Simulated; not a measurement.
## CaMg3Si4O12 (C2): Ca_Mg (site 1), q = −1

How does the lattice of CaMg3Si4O12 (C2) respond to Ca_Mg (site 1) at charge −1, and which states lie at the filling edge? The model is a cell of 80 host atoms with 1 Mg taken out and 1 Ca put in.

Calculated with an electronic-structure code; plane-wave PAW DFT, PBEsol; relaxation and single points of a defect supercell at fixed charge in a uniform background.

## Step 1: The structure

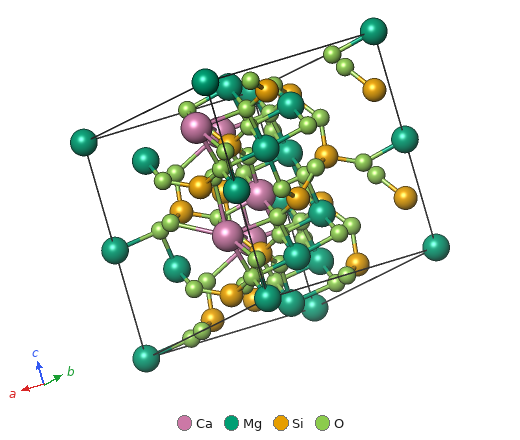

Start, viewed from a free direction; calcium pink, magnesium teal, silicon orange, oxygen green. Bonds to atoms that aren't drawn are left out. Some periodic images of atoms are drawn too.

The cell holds 80 atoms: 5 Ca, 11 Mg, 16 Si and 48 O. Its edges and angles: a = 10.321 Å, b = 9.607 Å, c = 13.176 Å, α = 51.0°, β = 61.9°, γ = 82.7°. It derives from CaMg3Si4O12 (space group C2). Nearest the centre at fractional (0.548, 0.452, 0.548): Ca12 at 0.00 Å, O64 at 2.02 Å, O60 at 2.02 Å, O35 at 2.07 Å, O38 at 2.07 Å, O46 at 2.16 Å, O43 at 2.16 Å, Mg6 at 3.11 Å. The cell carries charge −1.

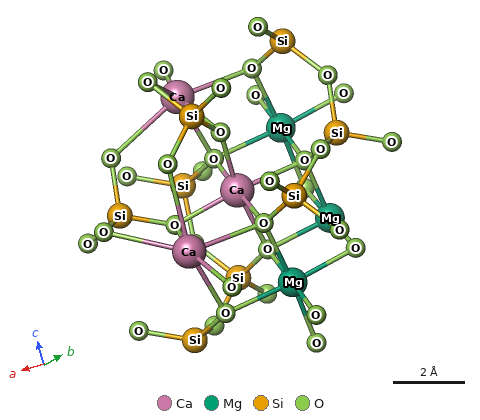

The atoms within 5 Å of the centre.

Known beforehand: the electronic dielectric constant, principal values (2.94, 2.96, 3.04), and the static one, principal values (7.02, 8.02, 8.51), from a response run on this crystal (DFPT, PBEsol) at that run's own cell.

The cell's shortest repeat is 9.6 Å.

The run is spin-polarised, with the moment locked to 1 μB.

## Step 2: Relaxation, PBEsol

Each atom starts 0.05 Å or so off its site in a random direction: a symmetric start keeps its symmetry, and would miss off-centre moves and Jahn–Teller distortions. Forces are taken at one point at (¼, ¼, ¼). The cell holds 1 electron more than the neutral one, with a uniform background that keeps it neutral on the whole. The electron count is odd, so at least one spin is unpaired; this run locks the moment at 1 μB.

File qm1_M1.relax/input.yaml:

```yaml
crystal:
  lattice:
    - [-1.56522574, 8.88673613, 5.01060885]
    - [8.16220748, 0.0, 5.06687067]
    - [9.72743322, 8.88673613, 0.05626182]
  atoms:
    - { symbol: Ca, position: [0.40057932, 0.09942068, 0.40057932] }
    - { symbol: Ca, position: [0.40057932, 0.09942068, 0.90057932] }
    - { symbol: Ca, position: [0.90057932, 0.59942068, 0.40057932] }
    - { symbol: Ca, position: [0.90057932, 0.59942068, 0.90057932] }
    - { symbol: Mg, position: [0.20434025, 0.29565975, 0.20434025] }
    - { symbol: Mg, position: [0.20434025, 0.29565975, 0.70434025] }
    - { symbol: Mg, position: [0.70434025, 0.79565975, 0.20434025] }
    - { symbol: Mg, position: [0.70434025, 0.79565975, 0.70434025] }
    - { symbol: Mg, position: [0.04814516, 0.95185484, 0.04814516] }
    - { symbol: Mg, position: [0.04814516, 0.95185484, 0.54814516] }
    - { symbol: Mg, position: [0.54814516, 0.45185484, 0.04814516] }
    - { symbol: Mg, position: [0.54814516, 0.45185484, 0.54814516] }
    - { symbol: Mg, position: [0.37229638, 0.62770362, 0.37229638] }
    - { symbol: Mg, position: [0.37229638, 0.62770362, 0.87229638] }
    - { symbol: Mg, position: [0.87229638, 0.12770362, 0.37229638] }
    - { symbol: Mg, position: [0.87229638, 0.12770362, 0.87229638] }
    - { symbol: Si, position: [0.14703778, 0.34875196, 0.44414835] }
    - { symbol: Si, position: [0.14703778, 0.34875196, 0.94414835] }
    - { symbol: Si, position: [0.64703778, 0.84875196, 0.44414835] }
    - { symbol: Si, position: [0.64703778, 0.84875196, 0.94414835] }
    - { symbol: Si, position: [0.44414835, 0.06006191, 0.14703778] }
    - { symbol: Si, position: [0.44414835, 0.06006191, 0.64703778] }
    - { symbol: Si, position: [0.94414835, 0.56006191, 0.14703778] }
    - { symbol: Si, position: [0.94414835, 0.56006191, 0.64703778] }
    - { symbol: Si, position: [0.10340743, 0.90791398, 0.30247224] }
    - { symbol: Si, position: [0.10340743, 0.90791398, 0.80247224] }
    - { symbol: Si, position: [0.60340743, 0.40791398, 0.30247224] }
    - { symbol: Si, position: [0.60340743, 0.40791398, 0.80247224] }
    - { symbol: Si, position: [0.30247224, 0.68620635, 0.10340743] }
    - { symbol: Si, position: [0.30247224, 0.68620635, 0.60340743] }
    - { symbol: Si, position: [0.80247224, 0.18620635, 0.10340743] }
    - { symbol: Si, position: [0.80247224, 0.18620635, 0.60340743] }
    - { symbol: O, position: [0.18391684, 0.2127018, 0.4063647] }
    - { symbol: O, position: [0.18391684, 0.2127018, 0.9063647] }
    - { symbol: O, position: [0.68391684, 0.7127018, 0.4063647] }
    - { symbol: O, position: [0.68391684, 0.7127018, 0.9063647] }
    - { symbol: O, position: [0.4063647, 0.19701666, 0.18391684] }
    - { symbol: O, position: [0.4063647, 0.19701666, 0.68391684] }
    - { symbol: O, position: [0.9063647, 0.69701666, 0.18391684] }
    - { symbol: O, position: [0.9063647, 0.69701666, 0.68391684] }
    - { symbol: O, position: [0.06554872, 0.04019463, 0.3446763] }
    - { symbol: O, position: [0.06554872, 0.04019463, 0.8446763] }
    - { symbol: O, position: [0.56554872, 0.54019463, 0.3446763] }
    - { symbol: O, position: [0.56554872, 0.54019463, 0.8446763] }
    - { symbol: O, position: [0.3446763, 0.54958035, 0.06554872] }
    - { symbol: O, position: [0.3446763, 0.54958035, 0.56554872] }
    - { symbol: O, position: [0.8446763, 0.04958035, 0.06554872] }
    - { symbol: O, position: [0.8446763, 0.04958035, 0.56554872] }
    - { symbol: O, position: [0.23958827, 0.37304052, 0.00408905] }
    - { symbol: O, position: [0.23958827, 0.37304052, 0.50408905] }
    - { symbol: O, position: [0.73958827, 0.87304052, 0.00408905] }
    - { symbol: O, position: [0.73958827, 0.87304052, 0.50408905] }
    - { symbol: O, position: [0.00408905, 0.38328216, 0.23958827] }
    - { symbol: O, position: [0.00408905, 0.38328216, 0.73958827] }
    - { symbol: O, position: [0.50408905, 0.88328216, 0.23958827] }
    - { symbol: O, position: [0.50408905, 0.88328216, 0.73958827] }
    - { symbol: O, position: [0.01344268, 0.90595329, 0.23249688] }
    - { symbol: O, position: [0.01344268, 0.90595329, 0.73249688] }
    - { symbol: O, position: [0.51344268, 0.40595329, 0.23249688] }
    - { symbol: O, position: [0.51344268, 0.40595329, 0.73249688] }
    - { symbol: O, position: [0.23249688, 0.84810715, 0.01344268] }
    - { symbol: O, position: [0.23249688, 0.84810715, 0.51344268] }
    - { symbol: O, position: [0.73249688, 0.34810715, 0.01344268] }
    - { symbol: O, position: [0.73249688, 0.34810715, 0.51344268] }
    - { symbol: O, position: [0.45978569, 0.79368823, 0.05974129] }
    - { symbol: O, position: [0.45978569, 0.79368823, 0.55974129] }
    - { symbol: O, position: [0.95978569, 0.29368823, 0.05974129] }
    - { symbol: O, position: [0.95978569, 0.29368823, 0.55974129] }
    - { symbol: O, position: [0.05974129, 0.68678478, 0.45978569] }
    - { symbol: O, position: [0.05974129, 0.68678478, 0.95978569] }
    - { symbol: O, position: [0.55974129, 0.18678478, 0.45978569] }
    - { symbol: O, position: [0.55974129, 0.18678478, 0.95978569] }
    - { symbol: O, position: [0.28693546, 0.96796815, 0.1809872] }
    - { symbol: O, position: [0.28693546, 0.96796815, 0.6809872] }
    - { symbol: O, position: [0.78693546, 0.46796815, 0.1809872] }
    - { symbol: O, position: [0.78693546, 0.46796815, 0.6809872] }
    - { symbol: O, position: [0.1809872, 0.56410919, 0.28693546] }
    - { symbol: O, position: [0.1809872, 0.56410919, 0.78693546] }
    - { symbol: O, position: [0.6809872, 0.06410919, 0.28693546] }
    - { symbol: O, position: [0.6809872, 0.06410919, 0.78693546] }
  supercell: [1, 1, 1]
  defects: [{ substitution: { at: 11, symbol: Ca } }]
total_charge: -1
basis:
  ecutwfc: 420
  xc_grid: 2
hamiltonian:
  xc: pbesol
kpoints:
  mp_grid: { grid: [1, 1, 1], shift: [0.25, 0.25, 0.25] }
magnetization:
  spin_polarized: true
  initial_magnetization: 1
  spin_locking: { lock_magnetization: hard }
scf:
  occupations: { method: fixed }
  max_iter: 60
output:
  forces: true
  charged_corrections:
    epsilon: [[2.95, 0.0, 0.03], [0.0, 2.96, 0.0], [0.03, 0.0, 3.03]]
    static_epsilon: [[8.32, 0.0, -0.49], [0.0, 8.02, 0.0], [-0.49, 0.0, 7.21]]
relax:
  f_tol: 0.02
  max_steps: 80
  random_displacement: { amplitude: 0.05, seed: 351 }
checkpoint:
  write: "../qm1_M1.relax.run"
  compress: false
  write_wavefunctions: true
  write_every: 100000
```

Started as:

```bash
> dft run input.yaml --threads 4 --pin off --max-ram 7536MiB --backend cpu --events-out ev --progress --plain --runs-dir out
```

Numbers of over 12 decimals in the logs are rounded to 6 here.

The log of the run:

```text
[... repeated set-up lines and file paths are left out, and long positions are rounded to six places ...]
Engine: dft, aarch64-unknown-linux-gnu
Pseudopotentials: kind: paw
Pseudopotential: Ca, paw, valence charge 10, recommended cutoff 420 eV (normal), Ca.paw
Pseudopotential: Mg, paw, valence charge 10, recommended cutoff 420 eV (normal), Mg.paw
Pseudopotential: Si, paw, valence charge 4, recommended cutoff 420 eV (normal), Si.paw
Pseudopotential: O, paw, valence charge 6, recommended cutoff 420 eV (normal), O.paw
Functional definition: PBEsol
  exchange = pbesol_x
  correlation = pbesol_c
Crystal: 80 atoms, lattice volume = 867.851 Å³
Basis set: ecut = 420 eV, 16945 PW (Γ), exchange–correlation on 144×144×180 points (8 copies of the dense FFT grid, shifted against one another)
Bands: 337, of which v1, the nominal top of the filled ones, is band 257 counted from 1 (256 counted from 0)
Symmetry: 1 space group operations
k-points: 1
Non-local potential: Ca, projectors of the file, l = 0: 3, l = 1: 2, l = 2: 2
Non-local potential: Mg, projectors of the file, l = 0: 3, l = 1: 2, l = 2: 1
Non-local potential: Si, projectors of the file, l = 0: 2, l = 1: 2, l = 2: 2
Non-local potential: O, projectors of the file, l = 0: 2, l = 1: 2, l = 2: 1
PAW form: soft (Blöchl's): semilocal exchange-correlation on the pseudo side does not see the compensation charge
PAW frozen core: Ca, regenerated for the run's functional, and the local potential with it (the file was generated under x = pbe(κ = 0.804, μ = 0.219515), c = pbe(β = 0.066725))
PAW frozen core: Mg, regenerated for the run's functional, and the local potential with it (the file was generated under x = pbe(κ = 0.804, μ = 0.219515), c = pbe(β = 0.066725))
PAW frozen core: Si, regenerated for the run's functional, and the local potential with it (the file was generated under x = pbe(κ = 0.804, μ = 0.219515), c = pbe(β = 0.066725))
PAW frozen core: O, regenerated for the run's functional, and the local potential with it (the file was generated under x = pbe(κ = 0.804, μ = 0.219515), c = pbe(β = 0.066725))
PAW one-centre angular grid: Ca, 110 points (default); XC on 64 Gauss nodes
PAW one-centre angular grid: Mg, 110 points (default); XC on 64 Gauss nodes
PAW one-centre angular grid: Si, 110 points (default); XC on 64 Gauss nodes
PAW one-centre angular grid: O, 110 points (default); XC on 64 Gauss nodes
Initial density: superposition of atomic densities (chi_scale 0.1, normalization cell, long waves kept (reshape's long-wave potential 0.20 eV rms))
Starting moments: Σ|m| = 1 μB on 80 of 80 sites
Initial wavefunctions: pseudopotential atomic-orbital guess
Functional: x = pbesol(κ = 0.804, μ = 0.123457), c = pbesol(β = 0.046)
SCF iter   1: F=—  HF=-67002.472224 eV  |F-HF|=—  |Δ(HF+E_count)|=         —  Δρ=4.79e-2 (↑4.79e-2 ↓4.63e-2)  dr2=1.29e2  dr2_m=1.77e-1  M=1.000 μB ∫|m|=1.044 μB  β_m=0.30  ethr=3.10e-3  ⟨swp⟩=9.0  Hψ=2782  notcnv=0  defer=156
preconditioner: auto → Resta (q_TF=auto, 2.499 Å⁻¹)  ε∞=3.4  [insulator: Δε(μ)=0.161 eV  Ē_g=15.929 eV  n_scr=224 (ndim 8)  ℏωp=24.7 eV  f_vac=0.000  ε∞_Penn≈3.4]
spin=Collinear: Resta preconditioning applied to the charge; magnetization (m = ρ↑ − ρ↓) channel mixes plain (no charge-response kernel on spin).
SCF iter   2: F=—  HF=-66976.927077 eV  |F-HF|=—  |Δ(HF+E_count)|=    2.55e1  Δρ=2.94e-2 (↑2.87e-2 ↓2.94e-2)  dr2=4.58e1  dr2_m=2.56e-2  M=1.000 μB ∫|m|=1.007 μB  β_m=0.49  ethr=3.10e-3  ⟨swp⟩=6.0  Hψ=1154  notcnv=0  defer=157
SCF iter   3: F=—  HF=-66963.922413 eV  |F-HF|=—  |Δ(HF+E_count)|=    1.30e1  Δρ=1.03e-2 (↑1.03e-2 ↓1.03e-2)  dr2=4.26e0  dr2_m=1.69e-2  M=1.000 μB ∫|m|=1.025 μB  β_m=0.56  ethr=3.10e-3  ⟨swp⟩=5.5  Hψ=1250  notcnv=0  defer=155
SCF iter   4: F=—  HF=-66962.940532 eV  |F-HF|=—  |Δ(HF+E_count)|=   9.82e-1  Δρ=3.66e-3 (↑3.66e-3 ↓3.34e-3)  dr2=4.88e-1  dr2_m=6.37e-3  M=1.000 μB ∫|m|=1.036 μB  β_m=0.68  ethr=8.31e-4  ⟨swp⟩=4.0  Hψ=1137  notcnv=0  defer=156
SCF iter   5: F=—  HF=-66962.884392 eV  |F-HF|=—  |Δ(HF+E_count)|=   5.61e-2  Δρ=1.39e-3 (↑1.39e-3 ↓1.29e-3)  dr2=5.33e-2  dr2_m=6.70e-4  M=1.000 μB ∫|m|=1.037 μB  β_m=0.70  ethr=9.51e-5  ⟨swp⟩=4.5  Hψ=978  notcnv=0  defer=157
SCF iter   6: F=—  HF=-66962.884667 eV  |F-HF|=—  |Δ(HF+E_count)|=   2.75e-4  Δρ=5.38e-4 (↑5.38e-4 ↓5.26e-4)  dr2=8.56e-3  dr2_m=3.35e-5  M=1.000 μB ∫|m|=1.036 μB  β_m=0.71  ethr=1.04e-5  ⟨swp⟩=4.5  Hψ=991  notcnv=0  defer=157
SCF iter   7: F=—  HF=-66962.885391 eV  |F-HF|=—  |Δ(HF+E_count)|=   7.24e-4  Δρ=2.06e-4 (↑2.03e-4 ↓2.06e-4)  dr2=1.13e-3  dr2_m=1.26e-6  M=1.000 μB ∫|m|=1.036 μB  β_m=0.70  ethr=1.67e-6  ⟨swp⟩=2.0  Hψ=1009  notcnv=0  defer=157
SCF iter   8: F=—  HF=-66962.885509 eV  |F-HF|=—  |Δ(HF+E_count)|=   1.18e-4  Δρ=6.03e-5 (↑6.03e-5 ↓5.95e-5)  dr2=1.02e-4  dr2_m=1.32e-7  M=1.000 μB ∫|m|=1.036 μB  β_m=0.75  ethr=2.21e-7  ⟨swp⟩=3.0  Hψ=867  notcnv=0  defer=157
SCF iter   9: F=—  HF=-66962.885540 eV  |F-HF|=—  |Δ(HF+E_count)|=   3.10e-5  Δρ=2.12e-5 (↑2.11e-5 ↓2.12e-5)  dr2=1.28e-5  dr2_m=1.01e-8  M=1.000 μB ∫|m|=1.036 μB  β_m=0.72  ethr=1.98e-8  ⟨swp⟩=3.0  Hψ=944  notcnv=0  defer=157
SCF iter  10: F=-66962.885540 eV  HF=-66962.885541 eV  |F-HF|=1.53e-7  |Δ(HF+E_count)|=   7.46e-7  Δρ=8.30e-6 (↑8.30e-6 ↓8.20e-6)  dr2=1.96e-6  dr2_m=4.19e-9  M=1.000 μB ∫|m|=1.036 μB  ethr=1.95e-9  ⟨swp⟩=4.5  Hψ=1705  notcnv=0
SCF 1 converged in 10 iterations: F = -66962.885540 eV  dr2 = 1.96e-6
  greatest PAW one-centre occupation: 1.000 electrons in one spin orbital (limit 2), on the Mg atom at site 9 (counted from 0), in its partial waves of l = 0
relax step   1: F+E_penalty+E_count = -66962.88554047 eV  Δ(F+E_penalty+E_count) = +0.000e0 eV  max|allowed force component| = 4.550e0 eV/Å  Δτ_max = 0.0000 Å  (10 SCF iters, dr2 threshold 1.00e-5 eV, accepted)
[... the SCF cycles and remarks between the steps are left out from here to the last step ...]
relax step   2: F+E_penalty+E_count = -66965.24808092 eV  Δ(F+E_penalty+E_count) = -2.363e0 eV  max|allowed force component| = 2.249e0 eV/Å  Δτ_max = 0.1244 Å  (5 SCF iters, dr2 threshold 1.00e-4 eV, accepted)
relax step   3: F+E_penalty+E_count = -66966.27370518 eV  Δ(F+E_penalty+E_count) = -1.026e0 eV  max|allowed force component| = 3.223e-1 eV/Å  Δτ_max = 0.1176 Å  (6 SCF iters, dr2 threshold 1.00e-4 eV, accepted)
relax step   4: F+E_penalty+E_count = -66966.30837542 eV  Δ(F+E_penalty+E_count) = -3.467e-2 eV  max|allowed force component| = 1.307e-1 eV/Å  Δτ_max = 0.0410 Å  (6 SCF iters, dr2 threshold 6.49e-6 eV, accepted)
relax step   5: F+E_penalty+E_count = -66966.31702836 eV  Δ(F+E_penalty+E_count) = -8.653e-3 eV  max|allowed force component| = 9.188e-2 eV/Å  Δτ_max = 0.0391 Å  (7 SCF iters, dr2 threshold 1.07e-6 eV, accepted)
relax step   6: F+E_penalty+E_count = -66966.31902008 eV  Δ(F+E_penalty+E_count) = -1.992e-3 eV  max|allowed force component| = 1.320e-2 eV/Å  Δτ_max = 0.0099 Å  (5 SCF iters, dr2 threshold 1.39e-6 eV, accepted)
iter 1 solved again at ethr=1.04e-10 eV; its pass at ethr=3.10e-3 eV (dr2=5.35e-7 eV) is discarded
SCF iter   1: F=—  HF=-66966.319020 eV  |F-HF|=—  |Δ(HF+E_count)|=         —  Δρ=4.22e-6 (↑4.19e-6 ↓4.22e-6)  dr2=5.35e-7  dr2_m=8.84e-10  M=1.000 μB ∫|m|=1.036 μB  β_m=0.30  ethr=1.04e-10  ⟨swp⟩=1.0  Hψ=1516  notcnv=0  defer=153
SCF iter   2: F=—  HF=-66966.319020 eV  |F-HF|=—  |Δ(HF+E_count)|=  4.37e-11  Δρ=2.67e-6 (↑2.64e-6 ↓2.67e-6)  dr2=2.36e-7  dr2_m=5.17e-10  M=1.000 μB ∫|m|=1.036 μB  β_m=0.52  ethr=1.04e-10  ⟨swp⟩=2.0  Hψ=559  notcnv=0  defer=153
SCF iter   3: F=-66966.319020 eV  HF=-66966.319020 eV  |F-HF|=1.04e-8  |Δ(HF+E_count)|=   6.37e-8  Δρ=1.04e-6 (↑1.02e-6 ↓1.04e-6)  dr2=4.33e-8  dr2_m=8.44e-11  M=1.000 μB ∫|m|=1.036 μB  ethr=1.95e-11  ⟨swp⟩=1.0  Hψ=1694  notcnv=0
SCF 7 converged in 3 iterations: F = -66966.319020 eV  dr2 = 4.33e-8
relax step   7: F+E_penalty+E_count = -66966.31902026 eV  Δ(F+E_penalty+E_count) = -1.838e-7 eV  max|allowed force component| = 1.324e-2 eV/Å  Δτ_max = 0.0000 Å  (3 SCF iters, accepted)
NSCF: frozen V_eff on 1 k-points
the band table was solved once a step of the walk had ended and its energy, with any forces and stress, was formed, with the checks that follow a solve (3097 applications of the Hamiltonian). They found nothing against the state; [...]
SCF converged after 3 iterations
Magnetization: 1.0000 μB (257.0000 up, 256.0000 down)
Absolute magnetization: 1.0366 μB (∫|ρ↑−ρ↓|, with the PAW one-centre terms)
Spin contamination: 0.0004 ħ² per cell (⟨S²⟩ above its minimum at these occupations)
Per-site moments (μB) at R_I (Å): [(0.00283652, 0.928703), (0.0032102, 0.933234), (0.00316298, 0.933109), [... 77 left out ...]
Free energy (F): -66966.319020 eV
Harris-Foulkes:  -66966.319020 eV  (|F-HF|=1.04e-8)
Internal energy: -66966.319020 eV  (E = F + TS)
E sigma→0 (E₀):  -66966.319020 eV
Fermi energy:    10.904557 (↑ 10.904557, ↓ 5.773533) eV
--- Per-component energies (eV) ---
  E_band       = -4531.719950
  E_kinetic    = 11523.936354
  E_local      = -38870.169471  (includes V_loc(G=0)·N_el)
  E_nonlocal   = 4087.999695
  E_hartree    = 13864.432973
  E_xc         = -5441.994314
  E_vxc        = -6598.222209  (∫ρ·V_xc dr)
  E_paw        = -22603.957496  (= ΣΔE_a)
  E_vpaw       = -2404.252096  (= ΣTr[D̂ρ^β])
  E_aug_tail   = 0.121175  (compensation charges beyond the density's cutoff)
  E_ewald      = -29530.128183
  E_core_change = 3.440247  (= ΣΔE_core)
  E_smearing   = -0.000000  (= −TS)
  E_closure    = 0.000000  (closes the sum)
  E_deformation_potential = -15.704678  (in the stress; not in F)
  Σ components = -66966.319020   (vs F -66966.319020, Δ=0.00e0)
--- Forces (eV/Å), atoms counted from 1 ---
  atom   1  Ca    -0.00204796     0.00294507    -0.00294327
  atom   2  Ca    -0.00003063    -0.00016564    -0.00088929
  [... 3 atoms left out ...]
  atom   6  Mg     0.00035583     0.00047228     0.00205851
  atom   7  Mg    -0.00082621     0.00147653    -0.00221528
  [... 4 atoms left out ...]
  atom  12  Ca    -0.00075941    -0.01324356    -0.00065516
  atom  13  Mg     0.00256227     0.01050799     0.00081486
  [... 21 atoms left out ...]
  atom  35  O     -0.00023936     0.00048649     0.00428227
  [... 2 atoms left out ...]
  atom  38  O      0.00379042     0.00316271     0.00089647
  [... 4 atoms left out ...]
  atom  43  O     -0.00260320     0.00025946     0.00239995
  [... 2 atoms left out ...]
  atom  46  O      0.00198083    -0.00025151    -0.00213549
  [... 13 atoms left out ...]
  atom  60  O      0.00233511     0.00636620     0.00009670
  [... 3 atoms left out ...]
  atom  64  O      0.00031605     0.00366692     0.00050335
  [... 16 atoms left out ...]
  max |Σ_I F_I| component: 6.29e-5 eV/Å
--- Charged-cell corrections in eV (Makov–Payne, q = -1.000 e, ε = [[8.320, 0.000, -0.490], [0.000, 8.020, 0.000], [-0.490, 0.000, 7.210]]) ---
  F (periodic)     = -66966.319020  (uncorrected; the corrections below are reported, never added to it)
  E_corr1          = +0.277402  (monopole, q²α_M/2ε̄L, of the cell on which ε is isotropic)
  F Makov-Payne    = -66966.041619  (F + E_corr1; no measured alignment; for a localised charge, not one spread in a band: unchecked)
  no potential alignment in this run, which stands beside a crystal: run the host's input off dft write-host-input, and read the two finished runs by dft place-levels (neither reads a slab, a wire or a sheet, whose cell leaves a vacuum)
--- Band table (eV) ---
  k-point 0 ↑: bands = ["-66.7245", "-66.6740", "-66.6714", "-66.6640", [... 329 left out ...] "16.7887", "16.8741", "16.9062", "16.9461"]
  k-point 0 ↓: bands = ["-66.7151", "-66.6645", "-66.6618", "-66.6560", [... 329 left out ...] "16.8222", "16.9122", "16.9531", "16.9855"]
--- Relaxed structure (7 steps of the walk, 7 accepted, 0 SCFs on fresh bases) ---
  F+E_penalty+E_count = -66966.31902026 eV   max|allowed force component| = 1.324e-2 eV/Å
  atoms:
    - { symbol: Ca, position: [0.400450, 0.099430, 0.401038] }
    - { symbol: Ca, position: [0.392728, 0.093526, 0.911345] }
    [... 3 atoms left out ...]
    - { symbol: Mg, position: [0.198994, 0.294073, 0.705898] }
    - { symbol: Mg, position: [0.705209, 0.801102, 0.199732] }
    [... 4 atoms left out ...]
    - { symbol: Ca, position: [0.547772, 0.451998, 0.548495] }
    - { symbol: Mg, position: [0.367151, 0.632524, 0.367853] }
    [... 21 atoms left out ...]
    - { symbol: O, position: [0.700269, 0.730385, 0.393018] }
    [... 2 atoms left out ...]
    - { symbol: O, position: [0.392453, 0.176500, 0.700922] }
    [... 4 atoms left out ...]
    - { symbol: O, position: [0.564251, 0.552481, 0.330542] }
    [... 2 atoms left out ...]
    - { symbol: O, position: [0.329752, 0.552859, 0.564945] }
    [... 13 atoms left out ...]
    - { symbol: O, position: [0.501913, 0.398377, 0.751008] }
    [... 3 atoms left out ...]
    - { symbol: O, position: [0.750283, 0.348930, 0.502564] }
    [... 16 atoms left out ...]
```

Run time: 2.8 min. Hardware: 4 threads of Arm Neoverse V2, shared host; peak memory 3.4 GiB.

[end of part 1 of 2]

[Logs are printed without paths, hosts, clocks, repeated set-up lines and the standing remarks that a program may print on its own settings, such as how far it seeks lower states.]

[Hosts, paths, dates, database ids (printed as entryN), source tags and the programs' standing remarks are cut or masked in the printed files.]

[A defect's name tells the site on which it was built; relaxed atoms can leave that site.]

[For some hosts the program warned that the k-mesh of the response run may be too coarse for force constants and the static dielectric constant; such warnings are not shown here.]
